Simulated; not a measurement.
# Which axis? Three views of Ag₂SnO₃

Ag₂SnO₃ in the hexagonal space group P6₃22, with a = 5.652 Å and c = 12.738 Å. This is the relaxed structure, by r²SCAN.

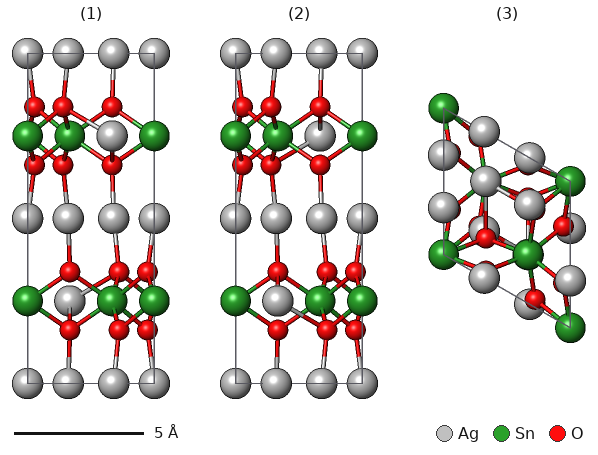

## Questions

1. Which panel looks down c?

## Answers

1. Panel (3). Down c the outline of a hexagonal cell is a rhombus with angles of 60° and 120°, 5.65 Å on a side. The other two show rectangles of 4.89 by 12.74 Å, since a and b make an angle of 120° and so one of them is seen foreshortened.

Atoms that lie behind one another merge in such a view: the 39 balls drawn show at 32 places down a, 32 places down b and 28 places down c.

Whether Ag₂SnO₃ takes this structure at room conditions isn't tested here.

Measured cost: 4.6 min on 4 threads of Arm Neoverse V1, shared host (cell relaxation, r2SCAN, Ag2SnO3, 24 atoms, k-mesh 8×8×3, cutoff 500 eV).
